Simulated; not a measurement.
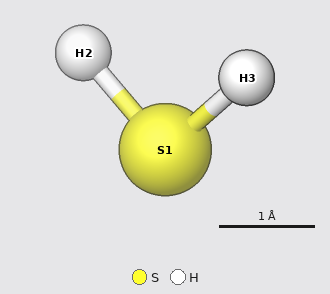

**Figure 1.** The structure as given in the input (ball-and-stick view, seen at a tilt; atoms are numbered from 1 in the order of the input). Bond lengths as drawn: H–S 1.34 Å.

# Geometry relaxation of H$_{2}$S

H$_{2}$S, computed with RKS PBE0-D4/def2-TZVP.

Figures and captions count atoms from 1; the log counts them from 0 in places.

## Log
```
Functional definition: PBE0
  name "PBE0"
  cite "Adamo & Barone, J. Chem. Phys. 110, 6158 (1999) doi:10.1063/1.478522"
  cite "Perdew, Burke & Ernzerhof, Phys. Rev. Lett. 77, 3865 (1996) doi:10.1103/PhysRevLett.77.3865"
  parent pbe
  parameter a = 0.25
  parameter kappa = 0.804
  parameter beta = 0.06672455060314922
  exchange = (1 - a)*pbe_x(kappa = kappa, mu = beta*pi^2/3) + a*exact_x
  correlation = pbe_c(beta = beta)
359 factors; their error is unknown
mean field evaluation 1: about -10864.0297 eV, gradient 1.2e1 eV
mean field evaluation 2: about -10864.1817 eV, gradient 1.1e1 eV
mean field evaluation 4: about -10864.4264 eV, gradient 2.6e-1 eV
mean field evaluation 8: about -10864.4502 eV, gradient 8.8e-4 eV
mean field -10864.45021527 eV, -399.2611812224 hartree, gradient 3.5e-5 eV, S^2 0.000000; 0 other end points of the search recorded, 0 dependent functions left out
the calculation of the forces begins
reference -10864.45023178 eV, -399.2611818292 hartree; 9, 9 occupied and 40, 40 virtual orbitals, 359 factors
relax step   1: F+E_penalty+E_count = -10864.46239450 eV  Δ(F+E_penalty+E_count) = +0.000e0 eV  max|allowed force component| = 9.245e-2 eV/Å  Δτ_max = 0.0000 Å  (22 SCF iters, accepted)
these checks for a lower state are left out or cut short: starts, cluster_reference, orbital_swaps, neighbouring_geometries, increment
359 factors; their error is unknown
mean field evaluation 16: about -10864.4504 eV, gradient 8.4e-2 eV
mean field -10864.45043577 eV, -399.2611893254 hartree, gradient 2.5e-5 eV, S^2 0.000000; 0 other end points of the search recorded, 0 dependent functions left out
the calculation of the forces begins
reference -10864.45045228 eV, -399.2611899324 hartree; 9, 9 occupied and 40, 40 virtual orbitals, 359 factors
relax step   2: F+E_penalty+E_count = -10864.46261688 eV  Δ(F+E_penalty+E_count) = -2.224e-4 eV  max|allowed force component| = 3.784e-2 eV/Å  Δτ_max = 0.0044 Å  (26 SCF iters, accepted)
these checks for a lower state are left out or cut short: starts, cluster_reference, orbital_swaps, neighbouring_geometries, increment
359 factors; their error is unknown
mean field -10864.45046270 eV, -399.2611903152 hartree, gradient 7.1e-6 eV, S^2 0.000000; 0 other end points of the search recorded, 0 dependent functions left out
the calculation of the forces begins
reference -10864.45047921 eV, -399.2611909220 hartree; 9, 9 occupied and 40, 40 virtual orbitals, 359 factors
relax step   3: F+E_penalty+E_count = -10864.46264244 eV  Δ(F+E_penalty+E_count) = -2.556e-5 eV  max|allowed force component| = 3.809e-3 eV/Å  Δτ_max = 0.0007 Å  (19 SCF iters, accepted)
359 factors; their error is unknown
mean field evaluation 32: about -10864.1831 eV, gradient 1.1e1 eV
```

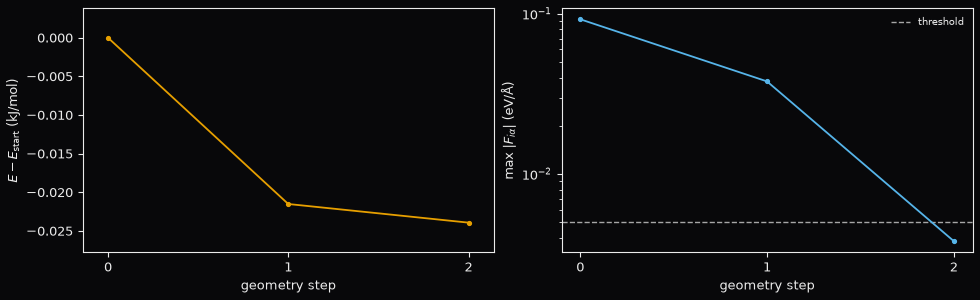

**Figure 2.** Progress of the relaxation, step by step (the first geometry is step 0 here and step 1 in the log). The energy falls by 0.02 kJ/mol in 2 geometry steps. The largest force component goes from 0.092 to 0.0038 eV/Å. H2 moves most after the best rigid fit: 0.005 Å. Largest moves by element: H 0.005 Å, S 0.001 Å. (Atoms are counted from 1 in the order of the input.)

```
mean field -10864.45046270 eV, -399.2611903152 hartree, gradient 7.2e-6 eV, S^2 0.000000; 1 other end points of the search recorded, 0 dependent functions left out
the calculation of the forces begins
reference -10864.45047921 eV, -399.2611909220 hartree; 9, 9 occupied and 40, 40 virtual orbitals, 359 factors
Total energy: -10864.46265895 eV, -399.2616385192 hartree
Atom 0 at     2.165690     0.462502    -1.652752 Å, force    -0.003809     0.001481    -0.000740 eV/Å
Atom 1 at     0.846412     0.349540    -1.867916 Å, force     0.002967    -0.000570     0.000538 eV/Å
Atom 2 at     2.121544     1.799763    -1.748320 Å, force     0.000843    -0.000912     0.000202 eV/Å
Dipole moment:    -0.177539     0.159433    -0.040463 e Å
```

## Trajectory as extended XYZ (Å, eV, eV/Å), 3 frames, from step=1 to step=3
```
3
Properties=species:S:1:pos:R:3:forces:R:3 step=1 energy=-10864.46239
S     2.1657    0.4639   -1.6528   -0.0728  -0.0105  -0.0116
H     0.8434    0.3461   -1.8682    0.0925   0.0287   0.0137
H     2.1246    1.8018   -1.7479   -0.0197  -0.0182  -0.0021
3
Properties=species:S:1:pos:R:3:forces:R:3 step=2 energy=-10864.46262
S     2.1664    0.4623   -1.6526   -0.0378   0.0053  -0.0067
H     0.8459    0.3497   -1.8680    0.0336  -0.0013   0.0058
H     2.1213    1.7997   -1.7484    0.0042  -0.0040   0.0010
3
Properties=species:S:1:pos:R:3:forces:R:3 step=3 energy=-10864.46264
S     2.1657    0.4625   -1.6528   -0.0038   0.0015  -0.0007
H     0.8464    0.3495   -1.8679    0.0030  -0.0006   0.0005
H     2.1215    1.7998   -1.7483    0.0008  -0.0009   0.0002
```

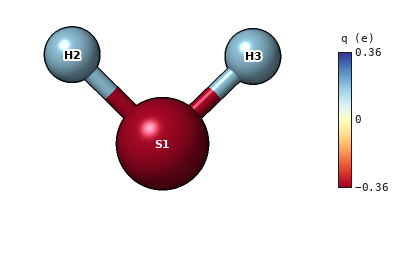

**Figure 3.** Mulliken charges, as the colour of each atom (ball-and-stick view, seen at a tilt; atoms are numbered from 1 in the order of the input; Mulliken charges depend strongly on the basis). By element: S −0.35 and H +0.17 e.

This output came from the following input.

## The input
```yaml
crystal:
  periodic: [false, false, false]
  atoms:
    - {symbol: S, position_ang: [2.165668, 0.463872, -1.652846]}
    - {symbol: H, position_ang: [0.843387, 0.346131, -1.868202]}
    - {symbol: H, position_ang: [2.124591, 1.801803, -1.747940]}
basis:
  gaussian: {orbitals: def2-TZVP}
hamiltonian: {xc: pbe0, dispersion: d4}
relax: {f_tol: 0.005, max_steps: 200}
```

Launch command:
```bash
dft run in.yaml --threads 8 --pin off --events-out ev --progress --plain --max-ram 19148MiB
```

## Summary

| quantity | value |
| --- | --- |
| outcome | converged |
| total energy | −10864.4627 eV |
| mean-field energy | −10864.4505 eV |
| dispersion energy | −0.0122 eV |
| SCF solution under orbital rotations | stable |
| largest force (length of the vector) at the end | 0.004 eV/Å |
| dipole moment | 1.16 D |
| hardware | 8 threads of Arm Neoverse V1, 23 GiB of memory available, shared host |
| peak memory | 0.49 GiB |

Run time: the PBE0-D4/def2-TZVP relaxation behind this (3 atoms in its input) needed 0.5 s (wall time) on 8 threads of Arm Neoverse V1. The machine was shared, so the time is rough. The program was a development build.
